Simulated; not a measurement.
# The substitutional impurity Au_Zn in ZnO (P6_3mc) at charge −1, part 2 of 2

Aim: the structure, spin and electronic states of Au_Zn in ZnO (P6_3mc) with charge −1. The model is a cell of 72 host atoms with 1 Zn taken out and 1 Au put in.

Plane-wave PAW DFT, r2SCAN; relaxation and single points of a defect supercell at fixed charge in a uniform background.

So far: The structure; Relaxation, r2SCAN.

## 2. Relaxation, r2SCAN (continued)

Level of this step: plane-wave PAW DFT, r2SCAN; relaxation of all atoms of a defect supercell at fixed charge in a uniform background; PAW set soft_1.

Relaxation path:

| step | energy less that of the first step (eV) | largest force component (eV/Å) |
| --- | --- | --- |
| 1 | 0.0000 | 6.9436 |
| 2 | -3.2518 | 2.8273 |
| 3 | -4.5747 | 0.3559 |
| 4 | -4.6661 | 0.2674 |
| 5 | -4.7330 | 0.3186 |
| 6 | -4.7993 | 0.3409 |
| 7 | -4.8397 | 0.5542 |
| 8 | -4.9738 | 0.2431 |
| 9 | -4.9541 | 0.8351 |
| 10 | -4.9987 | 0.0596 |
| 11 | -5.0013 | 0.0248 |
| 12 | -5.0014 | 0.0153 |

Relaxation step 9 was tried and not accepted.

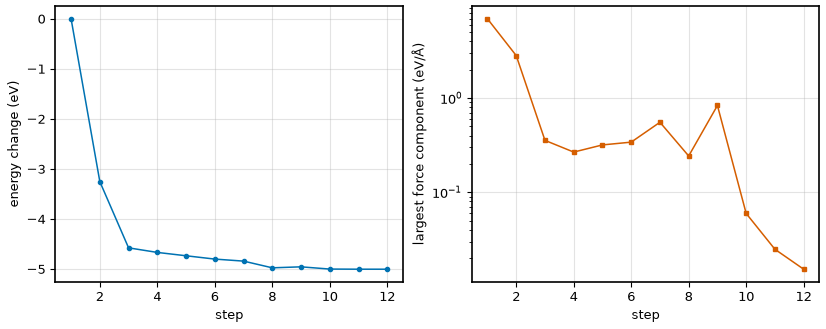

Energy and largest force along the relaxation.

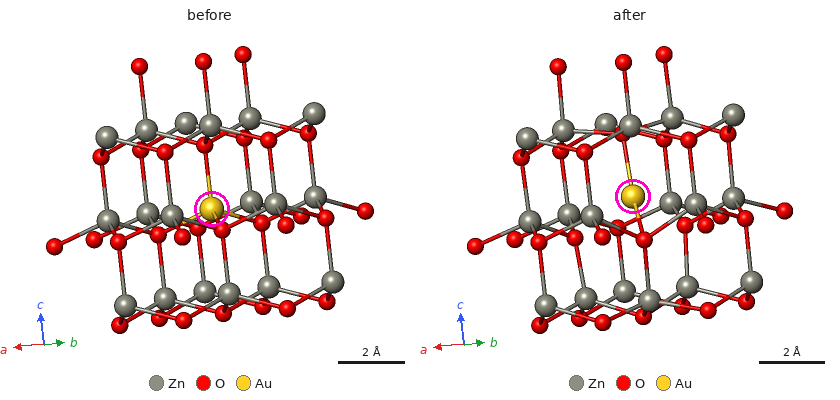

Before and after: the atoms that start within 5 Å of the centre. Au38, which moves most, is ringed if it is among them.

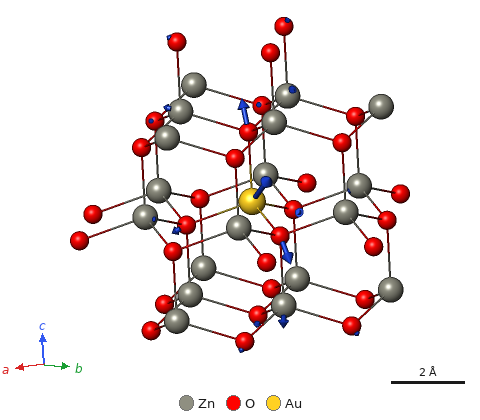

Displacements in the relaxation from the typed sites near the centre, exaggerated; the longest in the cell stands for 0.70 Å.

The atoms that moved most (Å, from the sites as typed, ahead of the random displacement):

| atom | dx | dy | dz | length |
| --- | --- | --- | --- | --- |
| Au38 | -0.009 | 0.572 | 0.409 | 0.703 |
| O40 | -0.001 | -0.160 | 0.377 | 0.410 |
| O43 | 0.002 | 0.284 | -0.290 | 0.406 |
| Zn41 | 0.005 | -0.022 | -0.209 | 0.211 |
| O11 | -0.118 | -0.085 | -0.074 | 0.163 |
| O35 | 0.107 | -0.078 | -0.073 | 0.152 |
| Zn13 | -0.088 | -0.085 | 0.031 | 0.126 |
| Zn37 | 0.090 | -0.083 | 0.029 | 0.126 |

The largest force component ends at 0.0153 eV/Å, within the tolerance of 0.02 eV/Å. The energy fell by 5.00 eV, counted from the randomly displaced start.

Neighbours of Au38 at the end:

| atom | distance (Å) |
| --- | --- |
| O43 | 2.064 |
| O40 | 2.079 |
| Zn45 | 2.572 |
| O11 | 2.597 |
| O35 | 2.597 |
| Zn46 | 2.790 |
| Zn70 | 2.795 |
| O48 | 3.204 |
| O72 | 3.214 |
| Zn13 | 3.221 |
| Zn37 | 3.229 |

## 3. Single point on the relaxed structure

The relaxed structure is kept and the sampling changed to a 2×2×2 shifted mesh. This run also reports how far each state near the gap is spread.

The sampling is now a 2×2×2 shifted mesh.

qm1.point/input.yaml reads:

```yaml
crystal:
  checkpoint: "../qm1.relax.run"
  host: checkpoint
total_charge: -1
basis:
  ecutwfc: 500
  xc_grid: 2
hamiltonian:
  xc: r2scan
  pseudopotentials: { kind: paw, paw: { folder: soft_1 } }
kpoints:
  mp_grid: { grid: [2, 2, 2], shift: [0.5, 0.5, 0.5] }
scf:
  occupations: { method: fermi_dirac, width: 0.01 }
  max_iter: 100
output:
  forces: true
  eigenvalues: true
  charged_corrections:
    epsilon: [5.3, 5.3, 5.34]
    static_epsilon: [10.07, 10.07, 10.93]
    defect_position: [0.444444, 0.555556, 0.500209]
  eigenstates: { localisation: true }
  populations: true
  band_densities: [{ bands: [v1, v1] }, { bands: [c1, c1] }]
  write_density: true
  write_potential: true
  volumetric_format: npy
checkpoint:
  read: "../qm1.relax.run"
  write: "../qm1.point.run"
  compress: false
  write_wavefunctions: false
  write_every: 100000
```

Launch:

```sh
$ dft run input.yaml --threads 4 --pin off --max-ram 15073MiB --backend cpu --events-out ev --progress --plain --runs-dir out
```

Numbers of over 12 decimals in the logs are rounded to 6 here.

The log of the run:

```text
[...]
crystal.checkpoint: the structure is that of <dir>, a `relax` run, at its step 12: its result, under r2scan at a charge of -1 e; 72 atoms read, 0 with a starting moment; crystal.structure_sha256 for this input is
[...]
Crystal: 72 atoms, lattice volume = 850.248 Å³
Basis set: ecut = 500 eV, 21561 PW (Γ), exchange–correlation on 144×144×160 points (8 copies of the dense FFT grid, shifted against one another)
Bands: 400, of which v1, the nominal top of the filled ones, is band 328 counted from 1 (327 counted from 0)
Symmetry: 1 space group operations
[...]
k-points: 4 of 8 (time reversal used)
[...]
Stability of the state it starts from, as read at its close in the unpolarized treatment: not read negative (Ritz values of 1 − χ₀K, real part plus size of imaginary part, from 1.0 to 1.6, by its mixing steps under no symmetry)
[...]
SCF iter   7: F=-150044.221442 eV  HF=-150044.221442 eV  |F-HF|=9.84e-9  |Δ(HF+E_count)|=   1.03e-7  Δρ=3.38e-6  dr2=9.20e-8  dr2_τ=5.30e-9  ethr=1.52e-11  ⟨swp⟩=11.8  Hψ=12566  notcnv=0
SCF 1 converged in 7 iterations: F = -150044.221442 eV  dr2 = 9.20e-8
[...]
SCF converged after 7 iterations
Free energy (F): -150044.221442 eV
[...]
Internal energy: -150044.221442 eV  (E = F + TS)
E sigma→0 (E₀):  -150044.221442 eV
Fermi energy:    8.474677 eV
[...]
--- Forces (eV/Å), atoms counted from 1 ---
  atom   1  Zn    -0.01031023     0.00492581     0.00451345
  atom   2  Zn     0.00738364    -0.01362298     0.00516385
  [... 6 atoms left out ...]
  atom   9  Zn    -0.01518279     0.00515466    -0.00442965
  [... 1 atom left out ...]
  atom  11  O      0.02153146     0.01749487    -0.00256663
  [... 2 atoms left out ...]
  atom  14  Zn    -0.00238114     0.00073890     0.01550987
  [... 15 atoms left out ...]
  atom  30  Zn     0.00636446    -0.01160302     0.01328376
  [... 2 atoms left out ...]
  atom  33  Zn    -0.00605585     0.00443442     0.00306397
  [... 1 atom left out ...]
  atom  35  O     -0.00781847     0.00341784    -0.00952680
  [... 2 atoms left out ...]
  atom  38  Au     0.02607773     0.03085176     0.04506535
  [... 1 atom left out ...]
  atom  40  O     -0.00096646    -0.00733223    -0.03301424
  [... 2 atoms left out ...]
  atom  43  O     -0.04196443    -0.07091916    -0.03024449
  [... 18 atoms left out ...]
  atom  62  Zn     0.01611230    -0.00052829     0.01110207
  [... 10 atoms left out ...]
  max |Σ_I F_I| component: 1.11e-2 eV/Å
[...]
F Makov-Payne    = n/a  (the rows are of the electrons' constant alone; dft place-levels tells what screens the charge)
[...]
--- Band table (eV) ---
[...]
[... further k-points left out ...]
--- Löwdin populations: 72 sites ---
  site symbol       q [e]
     0     Zn     10.5217
     1     Zn     10.5198
  [... 6 atoms left out ...]
     8     Zn     10.5184
  [... 1 atom left out ...]
    10      O      7.3100
  [... 2 atoms left out ...]
    13     Zn     10.5184
  [... 15 atoms left out ...]
    29     Zn     10.5155
  [... 2 atoms left out ...]
    32     Zn     10.5185
  [... 1 atom left out ...]
    34      O      7.3100
  [... 2 atoms left out ...]
    37     Au     18.4890
  [... 1 atom left out ...]
    39      O      7.2032
  [... 2 atoms left out ...]
    42      O      7.1920
  [... 18 atoms left out ...]
    61     Zn     10.5185
  [... 10 atoms left out ...]
  spilling = 0.009165 (of n_electrons = 656.000000)
--- Band densities, each state counted as filled ---
  window                                       electrons  max residual (eV)  cut levels
  bands: [v1, v1]                               2.000000            8.5e-10           0
  bands: [c1, c1]                               2.000000             2.1e-4           0
```

The job ended after 3.6 min (4 threads of Arm Neoverse V1, shared host; peak memory 7.5 GiB; 14 min of CPU time).

Reading the cycles: dr2 is the Hartree energy of the density residual (eV), the measure of convergence; HF is the Harris–Foulkes estimate of the energy, which meets the free energy F at convergence.

Under r2SCAN at a 2×2×2 shifted mesh the largest force component on this structure is 0.07 eV/Å.

From eigenstates.tsv, first k-point; energies on the run's zero. The participation number counts the atoms that a state is spread over, of 72; bands count from 0.

| spin | band | energy (eV) | occupation | participation | largest share on | share |
| --- | --- | --- | --- | --- | --- | --- |
| both | 322 | 6.810 | 2.00 | 50.1 | Au38 | 0.06 |
| both | 323 | 6.886 | 2.00 | 44.3 | O11 | 0.07 |
| both | 324 | 6.957 | 2.00 | 16.9 | Au38 | 0.18 |
| both | 325 | 7.189 | 2.00 | 8.8 | Au38 | 0.29 |
| both | 326 | 7.294 | 2.00 | 8.5 | O11 | 0.21 |
| both | 327 | 7.689 | 2.00 | 6.9 | Au38 | 0.32 |
| both | 328 | 9.769 | 0.00 | 68.8 | Au38 | 0.03 |
| both | 329 | 10.607 | 0.00 | 65.1 | Au38 | 0.03 |
| both | 330 | 10.679 | 0.00 | 62.7 | Au38 | 0.04 |
| both | 331 | 10.984 | 0.00 | 64.1 | Au38 | 0.04 |
| both | 332 | 11.483 | 0.00 | 49.4 | Au38 | 0.06 |

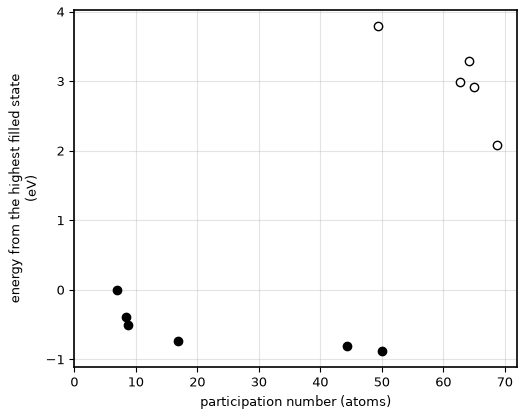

States next to the filling edge at the first k-point: energy against spread. Filled marks are occupied, open marks empty.

Under r2SCAN at the first k-point of a 2×2×2 shifted mesh, the highest filled state is spread over 7 of 72 atoms, and the lowest empty one, 2.08 eV above it, is spread over 69 of 72 atoms.

Valence electrons by atom (Löwdin), nearest atoms first, with the excess over far atoms of the same element, which can also hold differences between inequivalent host sites (the log counts sites from 0):

| atom | distance from the centre (Å) | electrons | excess |
| --- | --- | --- | --- |
| Au38 | 0.70 | 18.489 | - |
| O35 | 2.12 | 7.310 | -0.013 |
| O11 | 2.13 | 7.310 | -0.013 |
| O43 | 2.34 | 7.192 | -0.131 |
| O40 | 2.36 | 7.203 | -0.119 |
| Zn9 | 3.19 | 10.518 | -0.002 |
| Zn62 | 3.19 | 10.518 | -0.002 |
| Zn33 | 3.19 | 10.519 | -0.002 |

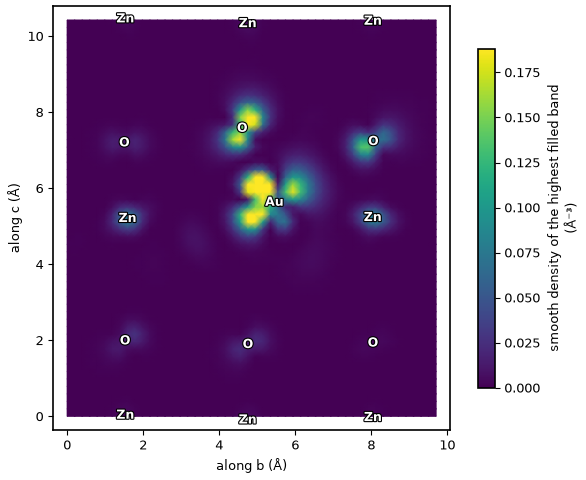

Smooth density of the highest filled band in the bc plane at fractional x = 0.444, through the centre, with atoms of Zn and O and Au within 0.45 Å of it.

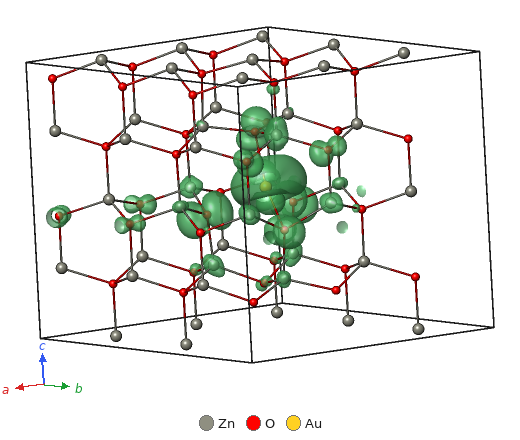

Surface of smooth density of the highest filled band = 0.018 Å⁻³, which holds about 70 % of the integral of its size.

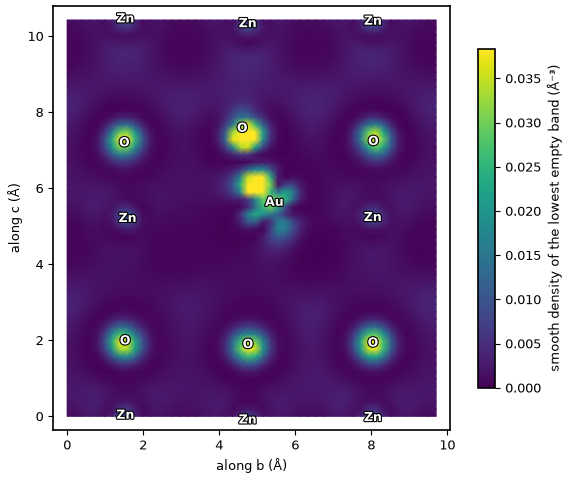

Smooth density of the lowest empty band in the bc plane at fractional x = 0.444, through the centre, with atoms of Zn and O and Au within 0.45 Å of it.

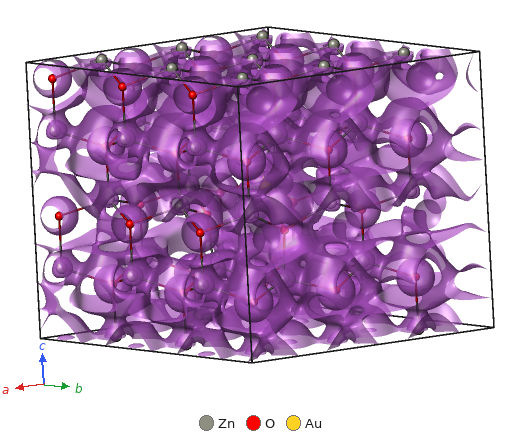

Surface of smooth density of the lowest empty band = 0.002 Å⁻³, which holds about 70 % of the integral of its size.

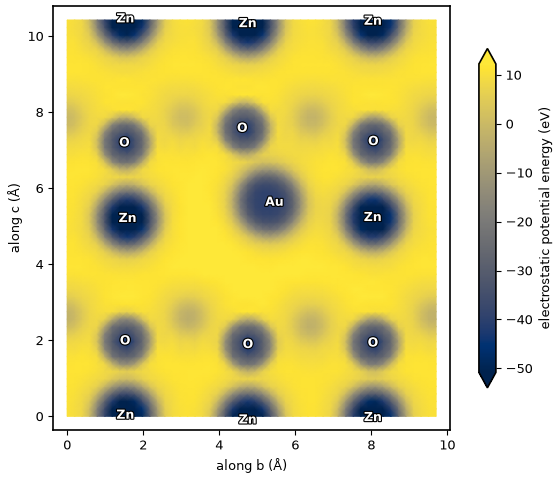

Electrostatic potential energy in the bc plane at fractional x = 0.444, through the centre, with atoms of Zn and O and Au within 0.45 Å of it. With pseudopotentials it is smooth inside the atoms' cores, unlike the true potential.

From the caveats of place-levels on the r2SCAN run of this state at a 2×2×2 shifted mesh, each cut to its opening words:

- charge −1: it parts from the run at its places by a charge that spreads by about 1.6 Å along one vector (1.5 Å or more is wide), by its potential at epsilon [5.3, 5.3, [...]
- charge −1: its displacements don't fall off away from the defect: farther atoms stand 0.03 Å off the host's places

## 4. Outcome

```
charge                                                                 : −1
total moment                                                           : none, the run has no spin polarisation
energy gained in the first finished relaxation of this state as set up : 5.00 eV, from the randomly displaced start
largest displacement from the ideal sites                              : 0.70 Å
neighbours of Au38                                                     : O 2.06, O 2.08, Zn 2.57, O 2.60, O 2.60, Zn 2.79, Zn 2.80 Å
move of Au38 off its site                                              : 0.70 Å
highest filled state at the first k-point                              : spread over 7 of 72 atoms
lowest empty state at the first k-point                                : 2.08 eV above it, spread over 69 of 72 atoms
```

What this shows: At charge −1 the cell relaxes by 5.00 eV from its start (a figure that depends in part on that start) in its first finished relaxation; after the last one (r2SCAN) atoms stand up to 0.70 Å from the ideal sites; at the first k-point the highest filled state is spread over 7 of 72 atoms and the lowest empty one lies 2.08 eV above it. place-levels (r2SCAN) holds charge −1 at 0 μB, and puts (0/−1) at 0.72 eV above the valence top, with a gap of 1.23 eV. The energy fell by 5.001 eV from the randomly displaced start; against the sites as typed, Au38 ends farthest off, by 0.70 Å. Au38 ends 0.70 Å from where it was put, so the defect's name tells the start alone. Against a neutral run at the same places, place-levels reads the difference in charge as wide (1.57 Å where it is widest against the cell, wide from 1.46 Å); the carrier so read can be that of either run. Keep in mind: r2SCAN makes the gap too small and tends to spread out bound carriers; spin–orbit coupling, which can matter with heavy atoms, is left out.

[Logs are printed without paths, hosts, clocks, repeated set-up lines and the standing remarks that a program may print on its own settings, such as how far it seeks lower states.]

[Hosts, paths, dates, database ids (printed as entryN), source tags and the programs' standing remarks are cut or masked in the printed files.]

[A defect's name tells the site on which it was built; relaxed atoms can leave that site.]

[For some hosts the program warned that the k-mesh of the response run may be too coarse for force constants and the static dielectric constant; such warnings are not shown here.]
